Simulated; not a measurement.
Geometry relaxation of Al₁₂HC (part 1 of 3)

Al₁₂HC (slab, 14 atoms in the cell), computed with DFT PBE, scalar-relativistic, plane waves, PAW, PAW set soft_1, spin-polarised.

The structure derives from an entry of the Crystallography Open Database. The input holds or restrains some coordinates. Forces given for the steps count only the free coordinates.

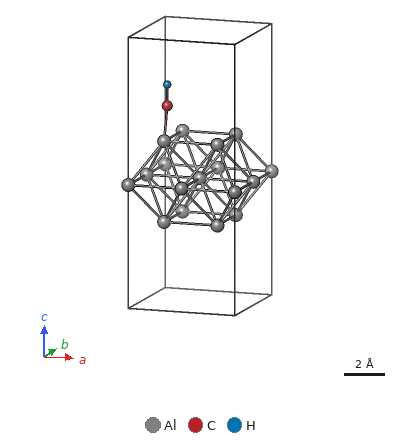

Fig. 1: The input geometry (ball-and-stick view of the cell of the calculation, with the vacuum cut short, seen slightly off an axis). An atom can appear more than once, as a periodic image.

### Input file
```yaml
crystal:
  lattice:
    - [5.7135165837, 0.0, 0.0]
    - [0.0, 5.7135165837, 0.0]
    - [0.0, 0.0, 20.7746954375]
  atoms:
    - { symbol: Al, position: [0.25, 0.25, 0.1925419322] }
    - { symbol: Al, position: [0.25, 0.75, 0.1925419322] }
    - { symbol: Al, position: [0.75, 0.25, 0.1925419322] }
    - { symbol: Al, position: [0.75, 0.75, 0.1925419322] }
    - { symbol: Al, position: [0.0, 0.0, 0.2928971627] }
    - { symbol: Al, position: [0.0, 0.5, 0.2928971627] }
    - { symbol: Al, position: [0.5, 0.0, 0.2928971627] }
    - { symbol: Al, position: [0.5, 0.5, 0.2928971627] }
    - { symbol: Al, position: [0.25, 0.25, 0.3934929136] }
    - { symbol: Al, position: [0.25, 0.75, 0.3934929136] }
    - { symbol: Al, position: [0.75, 0.25, 0.3934929136] }
    - { symbol: Al, position: [0.75, 0.75, 0.3934929136] }
    - { symbol: C, position: [0.25, 0.3333333333, 0.477187112], spin: 1.0 }
    - { symbol: H, position: [0.25, 0.3333333333, 0.5301361434] }
basis:
  ecutwfc: 420
kpoints:
  mp_grid: { grid: [5, 5, 1] }
hamiltonian:
  xc: pbe
  pseudopotentials: { kind: paw, paw: { folder: soft_1 } }
scf:
  occupations: { method: gaussian, width: 0.1 }
output:
  forces: true
  eigenvalues: true
  populations: true
magnetization:
  spin_polarized: true
relax:
  adjacent_minimum: "off"
  f_tol: 0.025
  max_steps: 16
  constraints:
    - { sites: [0, 1, 2, 3, 4, 5, 6, 7, 8, 9, 10, 11] }
    - { sites: [12, 13], fix: xy }
efield:
  axis: 3
  dipole_correction: true
  ramp_width: 0.04
```

Run as:
```bash
dft run input.yaml --threads 1 --pin off --max-ram 3072MiB --backend cpu --events-out ev --progress --plain --runs-dir out
```

### Log
```
Engine: dft, aarch64-unknown-linux-gnu
Pseudopotentials: kind: paw
Pseudopotential: Al, paw, valence charge 3, recommended cutoff 420 eV (normal), [file]
Pseudopotential: C, paw, valence charge 4, recommended cutoff 420 eV (normal), [file]
Pseudopotential: H, paw, valence charge 1, recommended cutoff 420 eV (normal), [file]
Functional definition: PBE
  parameter kappa = 0.804
  parameter beta = 0.06672455060314922
  exchange = pbe_x(kappa = kappa, mu = beta*pi^2/3)
  correlation = pbe_c(beta = beta)
Crystal: 14 atoms, lattice volume = 678.175 Å³
Basis set: ecut = 420 eV, 13329 PW (Γ), exchange–correlation on 80×80×288 points (8 copies of the dense FFT grid, shifted against one another)
Bands: 35, of which v1, the nominal top of the filled ones, is band 21 counted from 1 (20 counted from 0)
Symmetry: 2 space group operations
k-points: 9 of 25 (time reversal used)
Non-local potential: Al, projectors of the file, l = 0: 2, l = 1: 2, l = 2: 1
Non-local potential: C, projectors of the file, l = 0: 2, l = 1: 2, l = 2: 1
Non-local potential: H, projectors of the file, l = 0: 2, l = 1: 1
PAW form: soft (Blöchl's): semilocal exchange-correlation on the pseudo side does not see the compensation charge
PAW one-centre angular grid: Al, 110 points (default); XC on 64 Gauss nodes
PAW one-centre angular grid: C, 110 points (default); XC on 64 Gauss nodes
PAW one-centre angular grid: H, 110 points (default); XC on 64 Gauss nodes
Initial density: superposition of atomic densities (neutral atoms: chi_scale 0, normalization atom)
Starting moments: Σ|m| = 1 μB on 1 of 14 sites
Initial wavefunctions: pseudopotential atomic-orbital guess
Functional: x = pbe(κ = 0.804, μ = 0.2195149727645171), c = pbe(β = 0.06672455060314922)
SCF iter   1: F=—  HF=-6714.426975 eV  |F-HF|=—  |Δ(HF+E_count)|=         —  Δρ=2.33e-2 (↑1.49e-2 ↓2.33e-2)  dr2=2.96e1  dr2_m=1.51e-1  M=0.173 μB ∫|m|=0.430 μB  β_m=0.30  ethr=3.10e-3  p=0.000 e·Å  D=2.91e-7 V/Å  ΔV_dip=-0.00 eV  dr2_dipole=5.04e0  V_vac-E_F(+/−)=6.46/6.46 eV  ⟨swp⟩=9.2  Hψ=4000  notcnv=0  defer=4
efield: sawtooth ramp at fractional position 0.8413 (placed from the atoms, in the widest stretch of the axis that holds none; the zero of the levels goes with the place), width 0.0400; the density the first Hamiltonian is built on has a dipole p = 0.000 e·Å; the dipole correction subtracts the counter field D = 2.91e-7 V/Å, which shifts the + side's vacuum level by -0.00 eV against the − side's; the planar-averaged density in the ramp window peaks in size at 5.2e-7 e/Å³
preconditioner: auto → LDOS  [metal: Δε(μ)=0.049 eV  Ē_g=6.570 eV  σ=0.100 eV  W_gap=0.27  n_scr=66 (ndim 8)  ℏωp=9.0 eV  f_vac=0.504  D(μ)=3.85/eV (n_scr^D=6)]
spin=Collinear: LDOS preconditioning applied to the charge; magnetization (m = ρ↑ − ρ↓) channel mixes plain (no charge-response kernel on spin).
SCF iter   2: F=—  HF=-6711.395723 eV  |F-HF|=—  |Δ(HF+E_count)|=    3.03e0  Δρ=1.23e-2 (↑8.21e-3 ↓1.23e-2)  dr2=7.99e0  dr2_m=4.45e-2  M=0.190 μB ∫|m|=0.500 μB  β_m=0.30  ethr=3.10e-3  p=-0.039 e·Å  D=-1.04e-2 V/Å  ΔV_dip=0.22 eV  dr2_dipole=1.10e0  V_vac-E_F(+/−)=5.89/5.67 eV  ⟨swp⟩=2.2  Hψ=1288  notcnv=0  defer=106  κ⁻¹=1.0e0(r=1)
SCF iter   3: F=—  HF=-6710.242471 eV  |F-HF|=—  |Δ(HF+E_count)|=    1.15e0  Δρ=4.82e-3 (↑4.82e-3 ↓3.80e-3)  dr2=1.79e0  dr2_m=1.85e-2  M=0.382 μB ∫|m|=0.521 μB  β_m=0.30  ethr=3.10e-3  p=-0.081 e·Å  D=-2.16e-2 V/Å  ΔV_dip=0.45 eV  dr2_dipole=4.95e-1  V_vac-E_F(+/−)=5.03/4.58 eV  ⟨swp⟩=2.8  Hψ=1150  notcnv=0  defer=116  κ⁻¹=4.0e-3(r=2)
SCF iter   4: F=—  HF=-6710.216309 eV  |F-HF|=—  |Δ(HF+E_count)|=   2.62e-2  Δρ=3.42e-3 (↑3.42e-3 ↓3.21e-3)  dr2=7.46e-1  dr2_m=1.06e-2  M=0.337 μB ∫|m|=0.512 μB  β_m=0.30  ethr=3.10e-3  p=-0.065 e·Å  D=-1.74e-2 V/Å  ΔV_dip=0.36 eV  dr2_dipole=1.40e-1  V_vac-E_F(+/−)=5.04/4.68 eV  ⟨swp⟩=1.1  Hψ=736  notcnv=0  defer=125  κ⁻¹=9.9e-4(r=3)
SCF iter   5: F=—  HF=-6710.147470 eV  |F-HF|=—  |Δ(HF+E_count)|=   6.88e-2  Δρ=1.90e-3 (↑9.71e-4 ↓1.90e-3)  dr2=1.55e-1  dr2_m=7.23e-3  M=0.299 μB ∫|m|=0.476 μB  β_m=0.30  ethr=1.82e-3  p=-0.017 e·Å  D=-4.44e-3 V/Å  ΔV_dip=0.09 eV  dr2_dipole=5.14e-2  V_vac-E_F(+/−)=4.59/4.50 eV  ⟨swp⟩=1.9  Hψ=633  notcnv=0  defer=125  κ⁻¹=1.4e-5(r=4)
SCF iter   6: F=—  HF=-6710.145148 eV  |F-HF|=—  |Δ(HF+E_count)|=   2.32e-3  Δρ=1.20e-3 (↑1.20e-3 ↓6.86e-4)  dr2=8.41e-3  dr2_m=4.53e-3  M=0.305 μB ∫|m|=0.468 μB  β_m=0.30  ethr=3.77e-4  p=-0.027 e·Å  D=-7.22e-3 V/Å  ΔV_dip=0.15 eV  dr2_dipole=2.68e-5  V_vac-E_F(+/−)=4.48/4.33 eV  ⟨swp⟩=2.0  Hψ=785  notcnv=0  defer=125  κ⁻¹=1.1e-5(r=5)
SCF iter   7: F=—  HF=-6710.148081 eV  |F-HF|=—  |Δ(HF+E_count)|=   2.93e-3  Δρ=7.75e-4 (↑6.55e-4 ↓7.75e-4)  dr2=1.13e-3  dr2_m=3.08e-3  M=0.287 μB ∫|m|=0.453 μB  β_m=0.30  ethr=2.05e-5  p=-0.033 e·Å  D=-8.86e-3 V/Å  ΔV_dip=0.18 eV  dr2_dipole=2.64e-4  V_vac-E_F(+/−)=4.49/4.31 eV  ⟨swp⟩=2.2  Hψ=1019  notcnv=0  defer=132  κ⁻¹=4.4e-6(r=6)
SCF iter   8: F=—  HF=-6710.149673 eV  |F-HF|=—  |Δ(HF+E_count)|=   1.59e-3  Δρ=6.13e-4 (↑5.92e-4 ↓6.13e-4)  dr2=2.71e-4  dr2_m=2.22e-3  M=0.275 μB ∫|m|=0.440 μB  β_m=1.20  ethr=2.77e-6  p=-0.035 e·Å  D=-9.40e-3 V/Å  ΔV_dip=0.20 eV  dr2_dipole=4.31e-5  V_vac-E_F(+/−)=4.48/4.29 eV  ⟨swp⟩=2.2  Hψ=879  notcnv=0  defer=132
Mixer restart at iter 8: flushing history
spin-set hold released at iteration 8 (site moments contracting): the magnetisation degrees of freedom join the quasi-Newton model from the next iteration; the mixer history was flushed
SCF iter   9: F=—  HF=-6710.152669 eV  |F-HF|=—  |Δ(HF+E_count)|=   3.00e-3  Δρ=3.59e-4 (↑2.73e-4 ↓3.59e-4)  dr2=4.88e-4  dr2_m=6.00e-4  M=0.228 μB ∫|m|=0.387 μB  β_m=0.43  ethr=6.62e-7  p=-0.036 e·Å  D=-9.63e-3 V/Å  ΔV_dip=0.20 eV  dr2_dipole=1.45e-4  V_vac-E_F(+/−)=4.48/4.28 eV  ⟨swp⟩=3.1  Hψ=1157  notcnv=0  defer=132
density mixer auto → msr1: a metal under ldos (density of states about μ 0.88 of a free-electron gas's, 66 screened modes)
SCF iter  10: F=—  HF=-6710.153357 eV  |F-HF|=—  |Δ(HF+E_count)|=   6.88e-4  Δρ=3.27e-4 (↑2.62e-4 ↓3.27e-4)  dr2=2.88e-4  dr2_m=5.30e-4  M=0.214 μB ∫|m|=0.367 μB  β_m=0.51  ethr=6.62e-7  p=-0.037 e·Å  D=-9.97e-3 V/Å  ΔV_dip=0.21 eV  dr2_dipole=8.88e-5  V_vac-E_F(+/−)=4.49/4.28 eV  ⟨swp⟩=2.0  Hψ=895  notcnv=0  defer=132
SCF iter  11: F=—  HF=-6710.155383 eV  |F-HF|=—  |Δ(HF+E_count)|=   2.03e-3  Δρ=2.12e-4 (↑2.05e-4 ↓2.12e-4)  dr2=1.35e-5  dr2_m=2.69e-4  M=0.156 μB ∫|m|=0.279 μB  β_m=0.75  ethr=6.62e-7  p=-0.041 e·Å  D=-1.09e-2 V/Å  ΔV_dip=0.23 eV  dr2_dipole=1.51e-6  V_vac-E_F(+/−)=4.49/4.27 eV  ⟨swp⟩=3.0  Hψ=1240  notcnv=0  defer=132
SCF iter  12: F=—  HF=-6710.157127 eV  |F-HF|=—  |Δ(HF+E_count)|=   1.74e-3  Δρ=1.06e-4 (↑1.06e-4 ↓9.66e-5)  dr2=1.16e-5  dr2_m=6.30e-5  M=0.076 μB ∫|m|=0.145 μB  β_m=0.93  ethr=3.30e-8  p=-0.042 e·Å  D=-1.13e-2 V/Å  ΔV_dip=0.24 eV  dr2_dipole=2.98e-6  V_vac-E_F(+/−)=4.50/4.26 eV  ⟨swp⟩=25.9  Hψ=6312  notcnv=0
SCF iter  13: F=—  HF=-6710.157722 eV  |F-HF|=—  |Δ(HF+E_count)|=   5.94e-4  Δρ=4.82e-5 (↑4.82e-5 ↓3.80e-5)  dr2=2.91e-5  dr2_m=1.04e-5  M=0.017 μB ∫|m|=0.038 μB  β_m=0.96  ethr=2.82e-8  p=-0.043 e·Å  D=-1.14e-2 V/Å  ΔV_dip=0.24 eV  dr2_dipole=7.65e-6  V_vac-E_F(+/−)=4.50/4.26 eV  ⟨swp⟩=13.7  Hψ=4548  notcnv=0
SCF iter  14: F=—  HF=-6710.157794 eV  |F-HF|=—  |Δ(HF+E_count)|=   7.25e-5  Δρ=1.83e-5 (↑1.52e-5 ↓1.83e-5)  dr2=1.36e-5  dr2_m=1.06e-6  M=0.002 μB ∫|m|=0.007 μB  β_m=0.87  ethr=2.82e-8  p=-0.042 e·Å  D=-1.12e-2 V/Å  ΔV_dip=0.23 eV  dr2_dipole=3.13e-6  V_vac-E_F(+/−)=4.50/4.27 eV  ⟨swp⟩=8.1  Hψ=3524  notcnv=0
SCF iter  15: F=—  HF=-6710.157797 eV  |F-HF|=—  |Δ(HF+E_count)|=   2.85e-6  Δρ=1.06e-5 (↑1.06e-5 ↓1.00e-5)  dr2=2.26e-6  dr2_m=5.65e-7  M=-0.000 μB ∫|m|=0.004 μB  β_m=0.94  ethr=2.82e-8  p=-0.042 e·Å  D=-1.12e-2 V/Å  ΔV_dip=0.23 eV  dr2_dipole=7.48e-7  V_vac-E_F(+/−)=4.50/4.26 eV  ⟨swp⟩=7.8  Hψ=2675  notcnv=0
SCF iter  16: F=—  HF=-6710.157799 eV  |F-HF|=—  |Δ(HF+E_count)|=   1.91e-6  Δρ=5.37e-6 (↑4.83e-6 ↓5.37e-6)  dr2=2.82e-7  dr2_m=1.47e-7  M=0.000 μB ∫|m|=0.002 μB  β_m=0.95  ethr=5.51e-9  p=-0.042 e·Å  D=-1.13e-2 V/Å  ΔV_dip=0.23 eV  dr2_dipole=4.45e-9  V_vac-E_F(+/−)=4.50/4.26 eV  ⟨swp⟩=4.9  Hψ=2099  notcnv=0
SCF iter  17: F=-6710.157800 eV  HF=-6710.157800 eV  |F-HF|=1.88e-8  |Δ(HF+E_count)|=   7.71e-7  Δρ=9.63e-7 (↑9.63e-7 ↓8.25e-7)  dr2=1.58e-8  dr2_m=3.79e-9  M=-0.000 μB ∫|m|=0.000 μB  ethr=6.88e-10  p=-0.042 e·Å  D=-1.13e-2 V/Å  ΔV_dip=0.23 eV  dr2_dipole=2.58e-9  V_vac-E_F(+/−)=4.50/4.26 eV  ⟨swp⟩=5.9  Hψ=2123  notcnv=0
WARN: the starting moments were not kept: the SCF closed with an absolute magnetisation of 3.7e-4 μB, where they sum to 1 μB in size (1 site). That is at most 0.1 of that sum. Measured as dr2_m measures the in/out step, that magnetisation stands 1.2e-8 eV from none, at or under the dr2_threshold of 1.6e-5 eV: it is no larger than a step whose dr2_m would equal this threshold. The system may hold no moment; this SCF shows only that its start led to no more than that. To try another start: raise the starting moments (crystal.atoms[].spin, magnetization.per_species, magnetization.initial_magnetization, or on a non-collinear deck that types none of these the spinor_matrix: blocks that start its atoms; where the total moment is fixed, keep their sum and leave initial_magnetization as it is; typed ones take the place of any that the run laid by itself, positive ones on a crystal's lanthanoids without a Hubbard term where scf.initial_density.shell_occupations: [] is typed) or, if the notice of its spin-set hold's release reads "site moments contracting" or "site moments show no strong build", lengthen the hold (scf.mixing.spin_hold: { on: { confirm: 4 } }). Each may lead to a state that holds a moment. A second SCF, from the converged charge density, with the starting moments and any scf.initial_density.shell_occupations laid on it anew, would have followed, and was not run: the deck does not ask for one (magnetization.retry_lost_moments is false, the default). To let it run, set magnetization.retry_lost_moments: true and run the deck again, where that key's refused combinations let it; where memory then withholds it, that run's warning says so.
SCF 1 converged in 17 iterations: F = -6710.157800 eV  dr2 = 1.58e-8
  greatest PAW one-centre occupation: 0.684 electrons in one spin orbital (limit 2), on the C atom at site 12 (counted from 0), in its partial waves of l = 0
relax step   1: F+E_penalty+E_count = -6710.15779995 eV  Δ(F+E_penalty+E_count) = +0.000e0 eV  max|allowed force component| = 2.970e-1 eV/Å  Δτ_max = 0.0000 Å  (17 SCF iters, dr2 threshold 1.56e-5 eV, accepted)
Initial density: handed on by an earlier stage of this run
Starting moments: Σ|m| = 1 μB on 1 of 14 sites; this step starts from the density that it was given
Initial wavefunctions: those handed on with the density
iter 1 solved again at ethr=1.08e-5 eV; its pass at ethr=3.10e-3 eV (dr2=4.41e-3 eV) is discarded
```

Run time: the PBE relaxation behind this (14 atoms in its input) needed 3.8 min of wall time on one thread of Arm Neoverse V2, with a peak memory of 0.92 GiB. The host was shared with other jobs. The program was a development build.
